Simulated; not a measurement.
**C₂H₇FSi: a spread of methods and bases**

How do the results and run time of C₂H₇FSi respond when the settings are drawn wide?

Program: an electronic-structure code, Gaussian basis. Level of theory: the settings change from run to run. These are calculated values, not measurements.

## Step 1: The geometry

An earlier PBE0-D4 in a triple-zeta def2 set relaxation fixed the geometry.

SMILES `FCC[SiH3]`, 11 atoms, charge 0, spin multiplicity 1.

Atoms are counted from 1 here; the program's logs count them from 0.

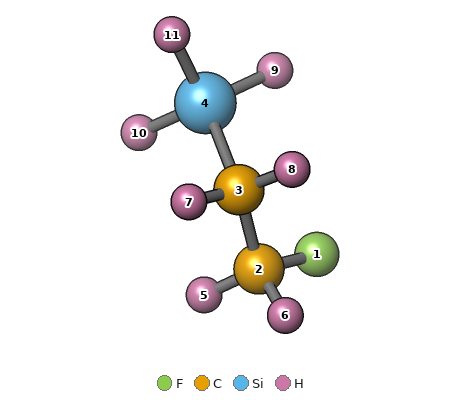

The structure; fluorine green, carbon amber, silicon blue, hydrogen pink; atoms are numbered from 1 in the order of the file.

## Step 2: wB97X/6-31G

This run has unrestricted orbitals.

Contents of in.yaml:

```yaml
crystal:
  periodic: [false, false, false]
  atoms:
    - {symbol: F, position_ang: [-1.194546, 1.426130, 0.765727]}
    - {symbol: C, position_ang: [0.174689, 1.206440, 0.718166]}
    - {symbol: C, position_ang: [0.460911, -0.259512, 0.498518]}
    - {symbol: Si, position_ang: [-0.403760, -0.993293, -1.008079]}
    - {symbol: H, position_ang: [0.574209, 1.815696, -0.098923]}
    - {symbol: H, position_ang: [0.591128, 1.568640, 1.663075]}
    - {symbol: H, position_ang: [1.540979, -0.386839, 0.365180]}
    - {symbol: H, position_ang: [0.184185, -0.836193, 1.386827]}
    - {symbol: H, position_ang: [-1.867216, -1.120125, -0.800480]}
    - {symbol: H, position_ang: [-0.151610, -0.132027, -2.195589]}
    - {symbol: H, position_ang: [0.156430, -2.345816, -1.273724]}
basis:
  gaussian: {orbitals: 6-31G}
magnetization: {spin_polarized: true, initial_magnetization: 0}
hamiltonian: {xc: {name: wB97X}}
output: {forces: true}
```

Started as:

```bash
dft run in.yaml --threads 2 --pin off --events-out ev --progress --plain --max-ram 4352MiB
```

The log of the run (excerpt; [...] marks lines left out):

```text
Functional definition: wB97X
  name "wB97X"
  cite "Chai & Head-Gordon, J. Chem. Phys. 128, 084106 (2008) doi:10.1063/1.2834918"
  cite "Becke, J. Chem. Phys. 107, 8554 (1997) doi:10.1063/1.475007"
[...]
  # The coefficients of nought are those of the uniform gas.
[...]
      + exact_x_lr(omega)
[...]
      + integral(e_c_pw_opposite_spin*poly(b97_u_opposite, 1, cos1, cos2, cos3, cos4))
693 factors; integrals over basis functions are off by at most 1.8e-4 eV
269 factors; integrals over basis functions are off by at most 3.6e-6 eV
[...]
mean field -12778.49829186 eV, -469.6011506488 hartree, gradient 1.8e-5 eV, S^2 0.000000; 0 other end points of the search recorded, 0 dependent functions left out
[...]
reference -12778.49826677 eV, -469.6011497267 hartree; 21, 21 occupied and 33, 33 virtual orbitals, 693 factors
Total energy: -12778.49826677 eV, -469.6011497267 hartree
Atom 0 at    -1.194546     1.426130     0.765727 Å, force    -1.892370     0.246399     0.026544 eV/Å
Atom 1 at     0.174689     1.206440     0.718166 Å, force     1.595706     0.038609    -0.021868 eV/Å
Atom 2 at     0.460911    -0.259512     0.498518 Å, force     0.433179     0.012181     0.402760 eV/Å
Atom 3 at    -0.403760    -0.993293    -1.008079 Å, force    -0.254778    -0.101984    -0.207308 eV/Å
Atom 4 at     0.574209     1.815696    -0.098923 Å, force     0.094198    -0.021641    -0.028428 eV/Å
Atom 5 at     0.591128     1.568640     1.663075 Å, force     0.087949    -0.030110     0.020345 eV/Å
Atom 6 at     1.540979    -0.386839     0.365180 Å, force     0.065913    -0.025152     0.023772 eV/Å
Atom 7 at     0.184185    -0.836193     1.386827 Å, force    -0.029616    -0.010638     0.035927 eV/Å
Atom 8 at    -1.867216    -1.120125    -0.800480 Å, force    -0.238831    -0.037042     0.011090 eV/Å
Atom 9 at    -0.151610    -0.132027    -2.195589 Å, force     0.035042     0.166391    -0.198050 eV/Å
Atom 10 at     0.156430    -2.345816    -1.273724 Å, force     0.103608    -0.237012    -0.064784 eV/Å
Dipole moment:     0.457587    -0.053401     0.095465 e Å
```

It took 7 s on 2 threads of Arm Neoverse V1, shared host.

Largest force 1.909 eV/Å, dipole 2.26 D, ⟨S²⟩ 0.000.

## Step 3: PBE0/aug-cc-pVDZ

Options: atoms shaken by 0.08 Å, D3(BJ) with three-body dispersion.

Contents of in.yaml:

```yaml
crystal:
  periodic: [false, false, false]
  atoms:
    - {symbol: F, position_ang: [-1.264153, 1.382660, 0.792845]}
    - {symbol: C, position_ang: [0.164885, 1.292688, 0.643388]}
    - {symbol: C, position_ang: [0.524304, -0.233095, 0.422853]}
    - {symbol: Si, position_ang: [-0.237725, -0.860413, -1.056214]}
    - {symbol: H, position_ang: [0.430410, 1.737510, -0.131987]}
    - {symbol: H, position_ang: [0.580789, 1.490942, 1.588978]}
    - {symbol: H, position_ang: [1.494030, -0.291278, 0.504468]}
    - {symbol: H, position_ang: [0.060469, -0.900341, 1.299441]}
    - {symbol: H, position_ang: [-1.913583, -1.119272, -0.784792]}
    - {symbol: H, position_ang: [-0.069656, -0.099864, -2.117169]}
    - {symbol: H, position_ang: [0.207880, -2.238788, -1.246011]}
basis:
  gaussian: {orbitals: aug-cc-pVDZ}
hamiltonian: {xc: {name: PBE0}, dispersion: d3bjatm}
```

Same command.

The log of the run:

```text
Functional definition: PBE0
  name "PBE0"
  cite "Adamo & Barone, J. Chem. Phys. 110, 6158 (1999) doi:10.1063/1.478522"
  cite "Perdew, Burke & Ernzerhof, Phys. Rev. Lett. 77, 3865 (1996) doi:10.1103/PhysRevLett.77.3865"
  parent pbe
  parameter a = 0.25
  parameter kappa = 0.804
  parameter beta = 0.06672455060314922
  exchange = (1 - a)*pbe_x(kappa = kappa, mu = beta*pi^2/3) + a*exact_x
  correlation = pbe_c(beta = beta)
1454 factors; their error is unknown
mean field evaluation 1: about -12765.6894 eV, gradient 5.1e1 eV
mean field evaluation 2: about -12763.6815 eV, gradient 5.6e1 eV
mean field evaluation 4: about -12771.9438 eV, gradient 3.2e0 eV
mean field evaluation 8: about -12771.9584 eV, gradient 3.1e-2 eV
mean field evaluation 16: about -12772.0190 eV, gradient 2.8e-5 eV
mean field -12772.01902847 eV, -469.3630421107 hartree, gradient 2.8e-5 eV, S^2 0.000000; 0 other end points of the search recorded, 0 dependent functions left out
reference -12772.01909489 eV, -469.3630445516 hartree; 21, 21 occupied and 138, 138 virtual orbitals, 1454 factors
Total energy: -12772.19547454 eV, -469.3695263842 hartree
```

Wall time 3.5 s (2 threads of Arm Neoverse V1, shared host).

## Step 4: PBE0/cc-pVTZ-DK

Options: D4 dispersion, the search for lower states set to off.

Contents of in.yaml:

```yaml
crystal:
  periodic: [false, false, false]
  atoms:
    - {symbol: F, position_ang: [-1.194546, 1.426130, 0.765727]}
    - {symbol: C, position_ang: [0.174689, 1.206440, 0.718166]}
    - {symbol: C, position_ang: [0.460911, -0.259512, 0.498518]}
    - {symbol: Si, position_ang: [-0.403760, -0.993293, -1.008079]}
    - {symbol: H, position_ang: [0.574209, 1.815696, -0.098923]}
    - {symbol: H, position_ang: [0.591128, 1.568640, 1.663075]}
    - {symbol: H, position_ang: [1.540979, -0.386839, 0.365180]}
    - {symbol: H, position_ang: [0.184185, -0.836193, 1.386827]}
    - {symbol: H, position_ang: [-1.867216, -1.120125, -0.800480]}
    - {symbol: H, position_ang: [-0.151610, -0.132027, -2.195589]}
    - {symbol: H, position_ang: [0.156430, -2.345816, -1.273724]}
basis:
  gaussian: {orbitals: cc-pVTZ-DK}
hamiltonian: {xc: {name: PBE0}, dispersion: d4}
scf: {lower_state_search: off}
output: {forces: true}
```

Same command.

The log of the run (excerpt; [...] marks lines left out):

```text
Functional definition: PBE0
  name "PBE0"
  cite "Adamo & Barone, J. Chem. Phys. 110, 6158 (1999) doi:10.1063/1.478522"
  cite "Perdew, Burke & Ernzerhof, Phys. Rev. Lett. 77, 3865 (1996) doi:10.1103/PhysRevLett.77.3865"
  parent pbe
[...]
1199 factors; their error is unknown
[...]
mean field -12795.66804103 eV, -470.2321272925 hartree, gradient 7.1e-6 eV, S^2 0.000000; 0 other end points of the search recorded, 0 dependent functions left out
[...]
reference -12795.66807087 eV, -470.2321283891 hartree; 21, 21 occupied and 201, 201 virtual orbitals, 1199 factors
Total energy: -12795.82395970 eV, -470.2378571981 hartree
Relativity: scalar
Atom 0 at    -1.194546     1.426130     0.765727 Å, force     0.034078    -0.017402    -0.008108 eV/Å
Atom 1 at     0.174689     1.206440     0.718166 Å, force    -0.038571     0.033780     0.004289 eV/Å
Atom 2 at     0.460911    -0.259512     0.498518 Å, force     0.065408     0.018539     0.084750 eV/Å
Atom 3 at    -0.403760    -0.993293    -1.008079 Å, force    -0.019593    -0.005228    -0.016749 eV/Å
Atom 4 at     0.574209     1.815696    -0.098923 Å, force     0.001331    -0.017762     0.021466 eV/Å
Atom 5 at     0.591128     1.568640     1.663075 Å, force    -0.001727    -0.012327    -0.025660 eV/Å
Atom 6 at     1.540979    -0.386839     0.365180 Å, force    -0.027442    -0.000000     0.007797 eV/Å
Atom 7 at     0.184185    -0.836193     1.386827 Å, force     0.010250     0.018353    -0.025673 eV/Å
Atom 8 at    -1.867216    -1.120125    -0.800480 Å, force    -0.038872    -0.004250     0.001932 eV/Å
Atom 9 at    -0.151610    -0.132027    -2.195589 Å, force     0.003719     0.020968    -0.032932 eV/Å
Atom 10 at     0.156430    -2.345816    -1.273724 Å, force     0.011418    -0.034671    -0.011113 eV/Å
Dipole moment:     0.394879    -0.034125     0.105511 e Å
Checks for a lower state left out: stability, starts, cluster_reference, orbital_swaps, neighbouring_geometries, increment
```

Run time: 4.7 s. Hardware: 2 threads of Arm Neoverse V1, shared host; peak memory 0.53 GiB.

Largest force 0.109 eV/Å, dipole 1.97 D.

## Step 5: CCSD/def2-mTZVPP

Set apart from the defaults: multiplicity 3.

in.yaml: that of step 4 with these lines changed.

```diff
@@ -15,5 +15,5 @@
 basis:
-  gaussian: {orbitals: cc-pVTZ-DK}
-hamiltonian: {xc: {name: PBE0}, dispersion: d4}
-scf: {lower_state_search: off}
-output: {forces: true}
+  gaussian: {orbitals: def2-mTZVPP}
+magnetization: {spin_polarized: true, initial_magnetization: 2}
+hamiltonian: {xc: {name: HF}}
+correlation: {method: ccsd}
```

Same command.

The log of the run (excerpt; [...] marks lines left out):

```text
Functional definition: HF
  name "HF"
  cite "Fock, Z. Phys. 61, 126 (1930) doi:10.1007/BF01340294"
  parent pbe
[...]
1151 factors; integrals over basis functions are off by at most 1.3e-3 eV
[...]
mean field -12733.22594498 eV, -467.9374225875 hartree, gradient 1.8e-6 eV, S^2 2.008801; 18 other end points of the search recorded, 0 dependent functions left out
determinant -12733.22594498 eV, -467.9374225875 hartree, with singles and doubles -12751.22396898 eV, -468.5988377700 hartree
determinant -12732.79026692 eV, -467.9214117141 hartree, with singles and doubles -12750.75675823 eV, -468.5816680917 hartree
determinant -12732.78987393 eV, -467.9213972719 hartree, with singles and doubles -12750.80003071 eV, -468.5832583260 hartree
determinant -12732.50981878 eV, -467.9111054349 hartree, with singles and doubles -12750.53980806 eV, -468.5736953199 hartree
[...]
determinant -12730.68775862 eV, -467.8441459593 hartree, with singles and doubles -12748.96920928 eV, -468.5159768794 hartree
determinant -12733.22594498 eV, -467.9374225875 hartree, with singles and doubles -12751.22806440 eV, -468.5989882739 hartree
determinant -12732.79026692 eV, -467.9214117141 hartree, with singles and doubles -12750.59333646 eV, -468.5756624522 hartree
determinant -12732.78987393 eV, -467.9213972719 hartree, with singles and doubles -12751.13863611 eV, -468.5957018450 hartree
8 core orbitals not correlated: weight in the atoms' cores, before any rotation towards them, 1.000 or more for the frozen orbitals, at most 0.000 for the correlated occupied ones
reference -12733.22594498 eV, -467.9374225875 hartree; 14, 12 occupied and 102, 104 virtual orbitals, 1151 factors
second order -16.58955902 eV of doubles, -0.00000000 eV of singles
cycle   1  -18.00211767 eV  change    1.7e-6 eV  update   4.0e-6
Total energy: -12751.22806265 eV, -468.5989882097 hartree
```

It took 7.2 min on 2 threads of Arm Neoverse V1, shared host; peak memory 1.8 GiB.

⟨S²⟩ 2.009, T1 0.022.

(Continued in part 2 of 2.)
